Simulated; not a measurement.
# AlCl2H6NSi2: a spread of methods and bases, part 2 of 2

Gaussian basis; the settings change from run to run.

**7. B2GP-PLYP/def2-mTZVPP**

This run has charge -1, multiplicity 2, density fitting with cc-pVTZ-jkfit.

in.yaml

```yaml
crystal:
  periodic: [false, false, false]
  atoms:
    - {symbol: Si, position_ang: [-1.089572, -0.551426, -1.138404]}
    - {symbol: N, position_ang: [0.007875, 0.132368, 0.033129]}
    - {symbol: Si, position_ang: [1.087864, -0.996836, 0.809467]}
    - {symbol: Al, position_ang: [0.024039, 1.860599, 0.408912]}
    - {symbol: Cl, position_ang: [-0.987601, 3.211263, -0.803973]}
    - {symbol: Cl, position_ang: [1.054599, 2.570056, 2.068171]}
    - {symbol: H, position_ang: [-2.314782, 0.281136, -1.226273]}
    - {symbol: H, position_ang: [-1.456898, -1.923218, -0.694618]}
    - {symbol: H, position_ang: [-0.465862, -0.644614, -2.484353]}
    - {symbol: H, position_ang: [1.442255, -2.059638, -0.169565]}
    - {symbol: H, position_ang: [2.322199, -0.295768, 1.241789]}
    - {symbol: H, position_ang: [0.452685, -1.639023, 1.989916]}
basis:
  gaussian: {orbitals: def2-mTZVPP, fitting: {mean_field: cc-pVTZ-jkfit}}
total_charge: -1
magnetization: {spin_polarized: true, initial_magnetization: 1}
hamiltonian: {xc: {name: B2GP-PLYP}}
output: {forces: true}
```

Run with:

```
dft run in.yaml --threads 4 --pin off --events-out ev --progress --plain --max-ram 11315MiB
```

The program printed, cut to the lines that bear on the results:

```text
Functional definition: B2GP-PLYP
  name "B2GP-PLYP"
  cite "Karton, Tarnopolsky, Lamère, Schatz & Martin, J. Phys. Chem. A 112, 12868 (2008) doi:10.1021/jp801805p"
  cite "Becke, Phys. Rev. A 38, 3098 (1988) doi:10.1103/PhysRevA.38.3098"
  cite "Lee, Yang & Parr, Phys. Rev. B 37, 785 (1988) doi:10.1103/PhysRevB.37.785"
[...]
864 factors; integrals over basis functions are off by at most 2.6e-1 eV
[...]
mean field -48957.47852287 eV, -1799.1541511445 hartree, gradient 1.9e-6 eV, S^2 0.754276; 2 other end points of the search recorded, 0 dependent functions left out
26 core orbitals not correlated: weight in the atoms' cores, before any rotation towards them, 1.000 or more for the frozen orbitals, at most 0.000 for the correlated occupied ones
reference -48957.47867873 eV, -1799.1541568723 hartree; 19, 18 occupied and 139, 140 virtual orbitals, 864 factors
[...]
Atom 2 at     1.087864    -0.996836     0.809467 Å, force    -0.041539     0.231898    -0.150879 eV/Å
Atom 3 at     0.024039     1.860599     0.408912 Å, force     0.635937    -0.431619    -0.541841 eV/Å
Atom 4 at    -0.987601     3.211263    -0.803973 Å, force    -1.064862     1.268021    -0.909586 eV/Å
Atom 5 at     1.054599     2.570056     2.068171 Å, force     0.693117     0.711637     1.625864 eV/Å
Atom 6 at    -2.314782     0.281136    -1.226273 Å, force     0.060449    -0.185241    -0.086323 eV/Å
Atom 7 at    -1.456898    -1.923218    -0.694618 Å, force    -0.111649     0.040935    -0.228027 eV/Å
Atom 8 at    -0.465862    -0.644614    -2.484353 Å, force    -0.161201    -0.078249     0.037373 eV/Å
Atom 9 at     1.442255    -2.059638    -0.169565 Å, force     0.086167    -0.051060     0.212724 eV/Å
Atom 10 at     2.322199    -0.295768     1.241789 Å, force    -0.078673    -0.208496     0.003776 eV/Å
Atom 11 at     0.452685    -1.639023     1.989916 Å, force     0.153472    -0.066415    -0.057903 eV/Å
Dipole moment:    -0.104724    -0.313732     0.002097 e Å
```

Wall time 24 s (4 threads of Arm Neoverse V2, shared host); peak memory 0.96 GiB.

Largest force 1.905 eV/Å, ⟨S²⟩ 0.754.

**8. r2SCAN/cc-pVTZ-DK**

This run has multiplicity 3, density fitting with def2-universal-jkfit.

Changes to in.yaml since step 7:

```diff
@@ -16,6 +16,4 @@
 basis:
-  gaussian: {orbitals: def2-mTZVPP, fitting: {mean_field: cc-pVTZ-jkfit}}
-total_charge: -1
-magnetization: {spin_polarized: true, initial_magnetization: 1}
-hamiltonian: {xc: {name: B2GP-PLYP}}
-output: {forces: true}
+  gaussian: {orbitals: cc-pVTZ-DK, fitting: {mean_field: def2-universal-jkfit}}
+magnetization: {spin_polarized: true, initial_magnetization: 2}
+hamiltonian: {xc: {name: r2SCAN}}
```

Same command.

The program printed, cut to the lines that bear on the results:

```text
Functional definition: r2SCAN
  name "r2SCAN"
  cite "Furness, Kaplan, Ning, Perdew & Sun, J. Phys. Chem. Lett. 11, 8208 (2020) doi:10.1021/acs.jpclett.0c02405"
  cite "Furness, Kaplan, Ning, Perdew & Sun, J. Phys. Chem. Lett. 11, 9248 (2020) doi:10.1021/acs.jpclett.0c03077"
  parent r2scan
[...]
825 factors; integrals over basis functions are off by at most 1.1e0 eV
[...]
mean field -49106.83102220 eV, -1804.6427542604 hartree, gradient 1.7e-5 eV, S^2 2.008797; 8 other end points of the search recorded, 0 dependent functions left out
reference -49106.83104049 eV, -1804.6427549326 hartree; 45, 43 occupied and 239, 241 virtual orbitals, 825 factors
Total energy: -49106.83104049 eV, -1804.6427549326 hartree
Relativity: scalar
```

Run time: 41 s. Hardware: 4 threads of Arm Neoverse V2, shared host; peak memory 0.91 GiB.

⟨S²⟩ 2.009.

**9. HSE06/def2-SVPD**

This run has atoms shaken by 0.03 Å, the search for lower states set to off.

in.yaml

```yaml
crystal:
  periodic: [false, false, false]
  atoms:
    - {symbol: Si, position_ang: [-1.095630, -0.550091, -1.127503]}
    - {symbol: N, position_ang: [0.011668, 0.139111, 0.024369]}
    - {symbol: Si, position_ang: [1.146710, -1.019311, 0.793946]}
    - {symbol: Al, position_ang: [0.037897, 1.889747, 0.391584]}
    - {symbol: Cl, position_ang: [-0.976009, 3.167584, -0.858576]}
    - {symbol: Cl, position_ang: [1.055226, 2.585628, 2.100125]}
    - {symbol: H, position_ang: [-2.359843, 0.296768, -1.246627]}
    - {symbol: H, position_ang: [-1.514040, -1.910082, -0.645703]}
    - {symbol: H, position_ang: [-0.434066, -0.641596, -2.465742]}
    - {symbol: H, position_ang: [1.408044, -2.120112, -0.124792]}
    - {symbol: H, position_ang: [2.334961, -0.281878, 1.239106]}
    - {symbol: H, position_ang: [0.460267, -1.672281, 1.961168]}
basis:
  gaussian: {orbitals: def2-SVPD}
hamiltonian: {xc: {name: HSE06}}
scf: {lower_state_search: off}
```

Same command.

The program printed, cut to the lines that bear on the results:

```text
Functional definition: HSE06
  name "HSE06"
  cite "Heyd, Scuseria & Ernzerhof, J. Chem. Phys. 118, 8207 (2003) doi:10.1063/1.1564060"
  cite "Krukau, Vydrov, Izmaylov & Scuseria, J. Chem. Phys. 125, 224106 (2006) doi:10.1063/1.2404663"
  cite "Heyd & Scuseria, J. Chem. Phys. 120, 7274 (2004) doi:10.1063/1.1668634"
  cite "Ernzerhof & Perdew, J. Chem. Phys. 109, 3313 (1998) doi:10.1063/1.476928"
  cite "Perdew, Burke & Ernzerhof, Phys. Rev. Lett. 77, 3865 (1996) doi:10.1103/PhysRevLett.77.3865"
  parent pbe
[...]
  # The whole range is PBE's own exchange, as in plane waves. The composition of these papers is wPBEh.
[...]
1866 factors; their error is unknown
215 factors; integrals over basis functions are off by at most 6.1e-7 eV
[...]
mean field -48954.64853052 eV, -1799.0501508440 hartree, gradient 4.8e-6 eV, S^2 0.000000; 0 other end points of the search recorded, 0 dependent functions left out
reference -48954.64859406 eV, -1799.0501531789 hartree; 44, 44 occupied and 150, 150 virtual orbitals, 1866 factors
Total energy: -48954.64859406 eV, -1799.0501531789 hartree
Checks for a lower state left out: stability, starts, cluster_reference, orbital_swaps, neighbouring_geometries, increment
```

It took 2.2 s on 4 threads of Arm Neoverse V2, shared host; peak memory 0.65 GiB.

**10. B2PLYP/aug-cc-pVDZ**

in.yaml

```yaml
crystal:
  periodic: [false, false, false]
  atoms:
    - {symbol: Si, position_ang: [-1.089572, -0.551426, -1.138404]}
    - {symbol: N, position_ang: [0.007875, 0.132368, 0.033129]}
    - {symbol: Si, position_ang: [1.087864, -0.996836, 0.809467]}
    - {symbol: Al, position_ang: [0.024039, 1.860599, 0.408912]}
    - {symbol: Cl, position_ang: [-0.987601, 3.211263, -0.803973]}
    - {symbol: Cl, position_ang: [1.054599, 2.570056, 2.068171]}
    - {symbol: H, position_ang: [-2.314782, 0.281136, -1.226273]}
    - {symbol: H, position_ang: [-1.456898, -1.923218, -0.694618]}
    - {symbol: H, position_ang: [-0.465862, -0.644614, -2.484353]}
    - {symbol: H, position_ang: [1.442255, -2.059638, -0.169565]}
    - {symbol: H, position_ang: [2.322199, -0.295768, 1.241789]}
    - {symbol: H, position_ang: [0.452685, -1.639023, 1.989916]}
basis:
  gaussian: {orbitals: aug-cc-pVDZ}
hamiltonian: {xc: {name: B2PLYP}}
output: {forces: true}
```

Same command.

The program printed, cut to the lines that bear on the results:

```text
Functional definition: B2PLYP
  name "B2PLYP"
  cite "Grimme, J. Chem. Phys. 124, 034108 (2006) doi:10.1063/1.2148954"
  cite "Becke, Phys. Rev. A 38, 3098 (1988) doi:10.1103/PhysRevA.38.3098"
  cite "Lee, Yang & Parr, Phys. Rev. B 37, 785 (1988) doi:10.1103/PhysRevB.37.785"
[...]
2093 factors; integrals over basis functions are off by at most 5.3e-4 eV
[...]
mean field -48965.13525244 eV, -1799.4355307664 hartree, gradient 7.5e-6 eV, S^2 0.000000; 0 other end points of the search recorded, 0 dependent functions left out
26 core orbitals not correlated: weight in the atoms' cores, before any rotation towards them, 1.000 or more for the frozen orbitals, at most 0.000 for the correlated occupied ones
reference -48965.13552605 eV, -1799.4355408214 hartree; 18, 18 occupied and 168, 168 virtual orbitals, 2093 factors
second order -24.94320820 eV of doubles, -0.00000000 eV of singles
[...]
Atom 2 at     1.087864    -0.996836     0.809467 Å, force     0.648547    -0.587669     0.462511 eV/Å
Atom 3 at     0.024039     1.860599     0.408912 Å, force     0.002118     0.104034     0.022435 eV/Å
Atom 4 at    -0.987601     3.211263    -0.803973 Å, force    -0.328538     0.461796    -0.386534 eV/Å
Atom 5 at     1.054599     2.570056     2.068171 Å, force     0.334615     0.254391     0.542118 eV/Å
Atom 6 at    -2.314782     0.281136    -1.226273 Å, force    -0.073610     0.031197    -0.009144 eV/Å
Atom 7 at    -1.456898    -1.923218    -0.694618 Å, force    -0.019560    -0.071538     0.027643 eV/Å
Atom 8 at    -0.465862    -0.644614    -2.484353 Å, force     0.051023    -0.014129    -0.073213 eV/Å
Atom 9 at     1.442255    -2.059638    -0.169565 Å, force     0.018635    -0.053806    -0.055234 eV/Å
Atom 10 at     2.322199    -0.295768     1.241789 Å, force     0.073800     0.023366     0.021910 eV/Å
Atom 11 at     0.452685    -1.639023     1.989916 Å, force    -0.051683    -0.043224     0.060217 eV/Å
Dipole moment:    -0.002252    -0.238197    -0.051375 e Å
```

It took 19 s on 4 threads of Arm Neoverse V2, shared host; peak memory 0.89 GiB.

Largest force 0.990 eV/Å, dipole 1.17 D.

**11. All runs side by side**

```csv
level,charge,multiplicity,geometry,functions,energy (eV),time
r2SCAN/def2-SVPD,0,1,relaxed,194,-48971.144,9.5 s
SVWN5/x2c-TZVPPall,0,1,shaken,325,-48927.947,3 s
HSE06/def2-TZVPP,0,1,relaxed,325,-48972.863,9 s
PBEsol/cc-pVTZ,0,1,relaxed,284,-48992.051,3.2 s
wB97/pcseg-2,0,3,relaxed,284,-49097.354,20 s
B2GP-PLYP/def2-mTZVPP,-1,2,relaxed,184,-48966.585,24 s
r2SCAN/cc-pVTZ-DK,0,3,relaxed,284,-49106.831,41 s
HSE06/def2-SVPD,0,1,shaken,194,-48954.649,2.2 s
B2PLYP/aug-cc-pVDZ,0,1,relaxed,212,-48971.870,19 s
```

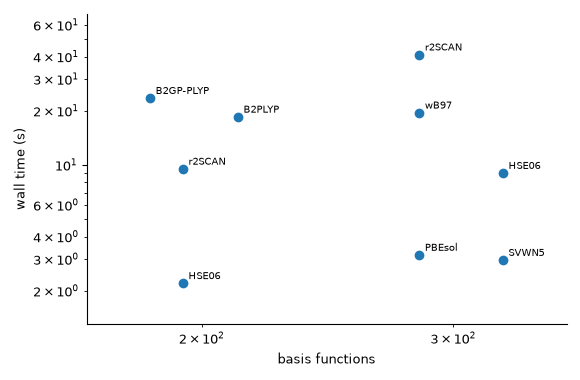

Wall time against the number of basis functions (shared host).

**12. What came out**

This closing draws on all 2 parts.

| quantity | value |
| --- | --- |
| runs | 9 |
| quickest | HSE06/def2-SVPD, 2.2 s |
| slowest | r2SCAN/cc-pVTZ-DK, 41 s |
| spread of total energies, same state and geometry | 20.9 eV |
| dipole, same state and geometry | 1.01 to 1.17 D |

r2SCAN/cc-pVTZ-DK took 19 times as long as HSE06/def2-SVPD. The jobs differ in tasks and options as well as level. The totals spread over 21 eV; they can't be compared across methods or bases. Some of these runs are scalar-relativistic and others not, which shifts the totals of all-electron atoms past neon by several eV an atom and more; core potentials, where a basis has them, take the core out of the total altogether. At the PBE0-D4/def2-TZVP geometry and in the same state, the sound runs without point charges leave forces up to 0.99 eV/Å (B2PLYP/aug-cc-pVDZ), against 6.6 eV/Å where the atoms were moved.
